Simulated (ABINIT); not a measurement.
Phonon calculation, with input and output: YbS (part 1 of 3)

The run: phonon calculation of YbS (Fm-3m, 2 atoms in the cell). Method and program: Kohn-Sham DFT of a periodic cell, PBEsol, JTH PAW PBE v2.0, spin-polarised (ABINIT 10.8.3).

The structure derives from an entry of the Crystallography Open Database.

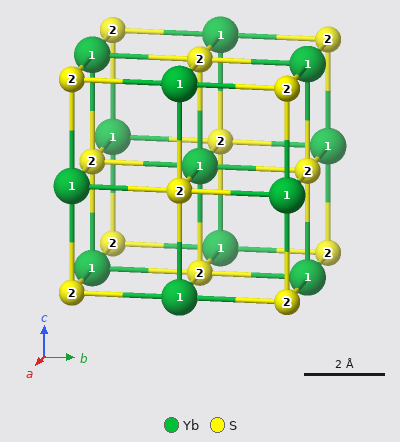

Figure 1. The structure as given in the input (ball-and-stick view of the cell 4 times as large as that of the calculation, set on its symmetry axes, seen slightly off an axis; atoms are numbered from 1 in the order of the input). An atom can appear more than once, as a periodic image. Near neighbours in the periodic cell (some may lie outside the picture): Yb has 6 S at 2.75 Å; S has 6 Yb at 2.75 Å.

The input:
```
ndtset 2

pp_dirpath "./"
pseudos "Yb.GGA_PBE-JTH.xml, S.GGA_PBE-JTH.xml"

acell 3*1.0 Angstrom
rprim
     0.0000000000     2.7490357500     2.7490357500
     2.7490357500     0.0000000000     2.7490357500
     2.7490357500     2.7490357500     0.0000000000
ntypat 2
znucl 70 16
natom 2
typat 1 2
chkprim 0
chksymtnons 0
tolsym 1.0e-6
xred
            1/2            1/2            1/2
            0.0            0.0            0.0

ecut 544.227725 eV
pawecutdg 40.0
pawxcdev 0
ecutsm 0.5

ngkpt 4 4 4
nshiftk 4
shiftk
     0.5000000000     0.5000000000     0.5000000000
     0.5000000000     0.0000000000     0.0000000000
     0.0000000000     0.5000000000     0.0000000000
     0.0000000000     0.0000000000     0.5000000000

ixc -116133

nband 27
occopt 3
tsmear 0.00183747

nsppol 2
spinat
     0.0000000000     0.0000000000     1.0000000000
     0.0000000000     0.0000000000     0.0000000000

nstep 80

prteig 0
prtebands 0
prtwf 0
prtden 0
prtpot 0

kptopt1 1
tolvrs1 1.0e-11
prtwf1 1
tolwfr1 1.0e-14
nbdbuf1 4
nline1 6

rfphon2 1
rfatpol2 1 2
rfdir2 1 1 1
getwfk2 1
kptopt2 2
nqpt2 1
qpt2 0.0 0.0 0.0
tolvrs2 1.0e-8
```

File mrgddb.in:
```
merged_DDB
YbS
2
runo_DS1_DDB
runo_DS2_DDB
```

File anaddb.abi:
```
ddb_filepath "merged_DDB"
output_file "anaddb.abo"
outdata_prefix "ana"
asr 2
chneut 0
dipdip 0
dieflag 0
enunit 0
eivec 1
nph1l 1
qph1l 0.0 0.0 0.0 1.0
```

Run as:
```bash
abinit run.abi > log 2>&1
mrgddb < mrgddb.in > mrgddb.log 2>&1
anaddb anaddb.abi > anaddb.log 2>&1
```

Log:
```
.Version 10.8.3 of ABINIT
 DATASET    1 : space group Fm -3 m (#225); Bravais cF (face-center cubic)
================================================================================
 Values of the parameters that define the memory need for DATASET  1.
     intxc =       0    ionmov =       0      iscf =      17    lmnmax =      32
     lnmax =       8     mgfft =      30  mpssoang =       4    mqgrid =    3001
     natom =       2  nloc_mem =       2    nspden =       2   nspinor =       1
    nsppol =       2      nsym =      48    n1xccc =       1    ntypat =       2
    occopt =       3   xclevel =       2
       mpw =        1209          nfft =       27000          nkpt =          10
 PAW method is used; the additional fine FFT grid is defined by:
   mgfftf=        45    nfftf =     91125
================================================================================
================================================================================

 DATASET    2 : space group Fm -3 m (#225); Bravais cF (face-center cubic)
================================================================================
 Values of the parameters that define the memory need for DATASET  2 (RF).
     intxc =       0      iscf =       7    lmnmax =      32     lnmax =       8
     mgfft =      30  mpssoang =       4    mqgrid =    3001     natom =       2
  nloc_mem =       2    nspden =       2   nspinor =       1    nsppol =       2
      nsym =      48    n1xccc =       1    ntypat =       2    occopt =       3
   xclevel =       2
      nfft =       27000          nkpt =         128
================================================================================
================================================================================

--------------------------------------------------------------------------------
------------- Echo of variables that govern the present computation ------------
--------------------------------------------------------------------------------
 -outvars: echo values of preprocessed input variables --------
            acell      1.8897261259E+00  1.8897261259E+00  1.8897261259E+00 Bohr
              amu      1.73040000E+02  3.20660000E+01
          chkprim           0
      chksymtnons           0
             ecut      2.00000000E+01 Hartree
           ecutsm      5.00000000E-01 Hartree
           getwfk1          0
           getwfk2          1
             iscf1         17
             iscf2          7
              ixc     -116133
           jdtset        1    2
                       outvar_i_n : Printing only first  50 k-points.
           kptopt1          1
           kptopt2          2
         kptrlatt        4   -4    4     -4    4    4     -4   -4    4
          kptrlen      4.15593974E+01
            natom           2
            nband1         27
            nband2         27
           nbdbuf1          4
           nbdbuf2          2
           ndtset           2
            ngfft          30      30      30
          ngfftdg          45      45      45
             nkpt1         10
             nkpt2        128
            nline1          6
            nline2          4
             nqpt1          0
             nqpt2          1
           nspden           2
           nsppol           2
            nstep          80
             nsym          48
           ntypat           2
                       prtocc : prtvol=0, do not print more k-points.
                       1.000000  1.000000  1.000000  1.000000  1.000000  1.000000
                       1.000000  1.000000  1.000000  1.000000  1.000000  1.000000
                       1.000000  1.000000  1.000000  0.000000  0.000000  0.000000
                       0.000000  0.000000  0.000000  0.000000  0.000000  0.000000
                       0.000000  0.000000  0.000000
                       1.000000  1.000000  1.000000  1.000000  1.000000  1.000000
                       1.000000  1.000000  1.000000  1.000000  1.000000  1.000000
                       1.000000  1.000000  1.000000  0.000000  0.000000  0.000000
                       0.000000  0.000000  0.000000  0.000000  0.000000  0.000000
                       0.000000  0.000000  0.000000
                       1.000000  1.000000  1.000000  1.000000  1.000000  1.000000
                       1.000000  1.000000  1.000000  1.000000  1.000000  1.000000
                       1.000000  1.000000  1.000000  0.000000  0.000000  0.000000
                       0.000000  0.000000  0.000000  0.000000  0.000000  0.000000
                       0.000000  0.000000  0.000000
                       1.000000  1.000000  1.000000  1.000000  1.000000  1.000000
                       1.000000  1.000000  1.000000  1.000000  1.000000  1.000000
                       1.000000  1.000000  1.000000  0.000000  0.000000  0.000000
                       0.000000  0.000000  0.000000  0.000000  0.000000  0.000000
                       0.000000  0.000000  0.000000
                       1.000000  1.000000  1.000000  1.000000  1.000000  1.000000
                       1.000000  1.000000  1.000000  1.000000  1.000000  1.000000
                       1.000000  1.000000  1.000000  0.000000  0.000000  0.000000
                       0.000000  0.000000  0.000000  0.000000  0.000000  0.000000
                       0.000000  0.000000  0.000000
                       1.000000  1.000000  1.000000  1.000000  1.000000  1.000000
                       1.000000  1.000000  1.000000  1.000000  1.000000  1.000000
                       1.000000  1.000000  1.000000  0.000000  0.000000  0.000000
                       0.000000  0.000000  0.000000  0.000000  0.000000  0.000000
                       0.000000  0.000000  0.000000
                       1.000000  1.000000  1.000000  1.000000  1.000000  1.000000
                       1.000000  1.000000  1.000000  1.000000  1.000000  1.000000
                       1.000000  1.000000  1.000000  0.000000  0.000000  0.000000
                       0.000000  0.000000  0.000000  0.000000  0.000000  0.000000
                       0.000000  0.000000  0.000000
                       1.000000  1.000000  1.000000  1.000000  1.000000  1.000000
                       1.000000  1.000000  1.000000  1.000000  1.000000  1.000000
                       1.000000  1.000000  1.000000  0.000000  0.000000  0.000000
                       0.000000  0.000000  0.000000  0.000000  0.000000  0.000000
                       0.000000  0.000000  0.000000
                       1.000000  1.000000  1.000000  1.000000  1.000000  1.000000
                       1.000000  1.000000  1.000000  1.000000  1.000000  1.000000
                       1.000000  1.000000  1.000000  0.000000  0.000000  0.000000
                       0.000000  0.000000  0.000000  0.000000  0.000000  0.000000
                       0.000000  0.000000  0.000000
                       1.000000  1.000000  1.000000  1.000000  1.000000  1.000000
                       1.000000  1.000000  1.000000  1.000000  1.000000  1.000000
                       1.000000  1.000000  1.000000  0.000000  0.000000  0.000000
                       0.000000  0.000000  0.000000  0.000000  0.000000  0.000000
                       0.000000  0.000000  0.000000
                       1.000000  1.000000  1.000000  1.000000  1.000000  1.000000
                       1.000000  1.000000  1.000000  1.000000  1.000000  1.000000
                       1.000000  1.000000  1.000000  0.000000  0.000000  0.000000
                       0.000000  0.000000  0.000000  0.000000  0.000000  0.000000
                       0.000000  0.000000  0.000000
                       1.000000  1.000000  1.000000  1.000000  1.000000  1.000000
                       1.000000  1.000000  1.000000  1.000000  1.000000  1.000000
                       1.000000  1.000000  1.000000  0.000000  0.000000  0.000000
                       0.000000  0.000000  0.000000  0.000000  0.000000  0.000000
                       0.000000  0.000000  0.000000
                       1.000000  1.000000  1.000000  1.000000  1.000000  1.000000
                       1.000000  1.000000  1.000000  1.000000  1.000000  1.000000
                       1.000000  1.000000  1.000000  0.000000  0.000000  0.000000
                       0.000000  0.000000  0.000000  0.000000  0.000000  0.000000
                       0.000000  0.000000  0.000000
                       1.000000  1.000000  1.000000  1.000000  1.000000  1.000000
                       1.000000  1.000000  1.000000  1.000000  1.000000  1.000000
                       1.000000  1.000000  1.000000  0.000000  0.000000  0.000000
                       0.000000  0.000000  0.000000  0.000000  0.000000  0.000000
                       0.000000  0.000000  0.000000
                       1.000000  1.000000  1.000000  1.000000  1.000000  1.000000
                       1.000000  1.000000  1.000000  1.000000  1.000000  1.000000
                       1.000000  1.000000  1.000000  0.000000  0.000000  0.000000
                       0.000000  0.000000  0.000000  0.000000  0.000000  0.000000
                       0.000000  0.000000  0.000000
                       1.000000  1.000000  1.000000  1.000000  1.000000  1.000000
                       1.000000  1.000000  1.000000  1.000000  1.000000  1.000000
                       1.000000  1.000000  1.000000  0.000000  0.000000  0.000000
                       0.000000  0.000000  0.000000  0.000000  0.000000  0.000000
                       0.000000  0.000000  0.000000
                       1.000000  1.000000  1.000000  1.000000  1.000000  1.000000
                       1.000000  1.000000  1.000000  1.000000  1.000000  1.000000
                       1.000000  1.000000  1.000000  0.000000  0.000000  0.000000
                       0.000000  0.000000  0.000000  0.000000  0.000000  0.000000
                       0.000000  0.000000  0.000000
                       1.000000  1.000000  1.000000  1.000000  1.000000  1.000000
                       1.000000  1.000000  1.000000  1.000000  1.000000  1.000000
                       1.000000  1.000000  1.000000  0.000000  0.000000  0.000000
                       0.000000  0.000000  0.000000  0.000000  0.000000  0.000000
                       0.000000  0.000000  0.000000
                       1.000000  1.000000  1.000000  1.000000  1.000000  1.000000
                       1.000000  1.000000  1.000000  1.000000  1.000000  1.000000
                       1.000000  1.000000  1.000000  0.000000  0.000000  0.000000
                       0.000000  0.000000  0.000000  0.000000  0.000000  0.000000
                       0.000000  0.000000  0.000000
                       1.000000  1.000000  1.000000  1.000000  1.000000  1.000000
                       1.000000  1.000000  1.000000  1.000000  1.000000  1.000000
                       1.000000  1.000000  1.000000  0.000000  0.000000  0.000000
                       0.000000  0.000000  0.000000  0.000000  0.000000  0.000000
                       0.000000  0.000000  0.000000
                       1.000000  1.000000  1.000000  1.000000  1.000000  1.000000
                       1.000000  1.000000  1.000000  1.000000  1.000000  1.000000
                       1.000000  1.000000  1.000000  0.000000  0.000000  0.000000
                       0.000000  0.000000  0.000000  0.000000  0.000000  0.000000
                       0.000000  0.000000  0.000000
                       1.000000  1.000000  1.000000  1.000000  1.000000  1.000000
                       1.000000  1.000000  1.000000  1.000000  1.000000  1.000000
                       1.000000  1.000000  1.000000  0.000000  0.000000  0.000000
                       0.000000  0.000000  0.000000  0.000000  0.000000  0.000000
                       0.000000  0.000000  0.000000
                       1.000000  1.000000  1.000000  1.000000  1.000000  1.000000
                       1.000000  1.000000  1.000000  1.000000  1.000000  1.000000
                       1.000000  1.000000  1.000000  0.000000  0.000000  0.000000
                       0.000000  0.000000  0.000000  0.000000  0.000000  0.000000
                       0.000000  0.000000  0.000000
                       1.000000  1.000000  1.000000  1.000000  1.000000  1.000000
                       1.000000  1.000000  1.000000  1.000000  1.000000  1.000000
                       1.000000  1.000000  1.000000  0.000000  0.000000  0.000000
                       0.000000  0.000000  0.000000  0.000000  0.000000  0.000000
                       0.000000  0.000000  0.000000
                       1.000000  1.000000  1.000000  1.000000  1.000000  1.000000
                       1.000000  1.000000  1.000000  1.000000  1.000000  1.000000
                       1.000000  1.000000  1.000000  0.000000  0.000000  0.000000
                       0.000000  0.000000  0.000000  0.000000  0.000000  0.000000
                       0.000000  0.000000  0.000000
                       1.000000  1.000000  1.000000  1.000000  1.000000  1.000000
                       1.000000  1.000000  1.000000  1.000000  1.000000  1.000000
                       1.000000  1.000000  1.000000  0.000000  0.000000  0.000000
                       0.000000  0.000000  0.000000  0.000000  0.000000  0.000000
                       0.000000  0.000000  0.000000
                       1.000000  1.000000  1.000000  1.000000  1.000000  1.000000
                       1.000000  1.000000  1.000000  1.000000  1.000000  1.000000
                       1.000000  1.000000  1.000000  0.000000  0.000000  0.000000
                       0.000000  0.000000  0.000000  0.000000  0.000000  0.000000
                       0.000000  0.000000  0.000000
                       1.000000  1.000000  1.000000  1.000000  1.000000  1.000000
                       1.000000  1.000000  1.000000  1.000000  1.000000  1.000000
                       1.000000  1.000000  1.000000  0.000000  0.000000  0.000000
                       0.000000  0.000000  0.000000  0.000000  0.000000  0.000000
                       0.000000  0.000000  0.000000
                       1.000000  1.000000  1.000000  1.000000  1.000000  1.000000
                       1.000000  1.000000  1.000000  1.000000  1.000000  1.000000
                       1.000000  1.000000  1.000000  0.000000  0.000000  0.000000
                       0.000000  0.000000  0.000000  0.000000  0.000000  0.000000
                       0.000000  0.000000  0.000000
                       1.000000  1.000000  1.000000  1.000000  1.000000  1.000000
                       1.000000  1.000000  1.000000  1.000000  1.000000  1.000000
                       1.000000  1.000000  1.000000  0.000000  0.000000  0.000000
                       0.000000  0.000000  0.000000  0.000000  0.000000  0.000000
                       0.000000  0.000000  0.000000
                       1.000000  1.000000  1.000000  1.000000  1.000000  1.000000
                       1.000000  1.000000  1.000000  1.000000  1.000000  1.000000
                       1.000000  1.000000  1.000000  0.000000  0.000000  0.000000
                       0.000000  0.000000  0.000000  0.000000  0.000000  0.000000
                       0.000000  0.000000  0.000000
                       1.000000  1.000000  1.000000  1.000000  1.000000  1.000000
                       1.000000  1.000000  1.000000  1.000000  1.000000  1.000000
                       1.000000  1.000000  1.000000  0.000000  0.000000  0.000000
                       0.000000  0.000000  0.000000  0.000000  0.000000  0.000000
                       0.000000  0.000000  0.000000
                       1.000000  1.000000  1.000000  1.000000  1.000000  1.000000
                       1.000000  1.000000  1.000000  1.000000  1.000000  1.000000
                       1.000000  1.000000  1.000000  0.000000  0.000000  0.000000
                       0.000000  0.000000  0.000000  0.000000  0.000000  0.000000
                       0.000000  0.000000  0.000000
```

Run time: the PBEsol phonon run behind this needed 5.2 min on one thread of Intel Xeon 6975P-C (Granite Rapids). The host was shared with other jobs, which can slow a run.
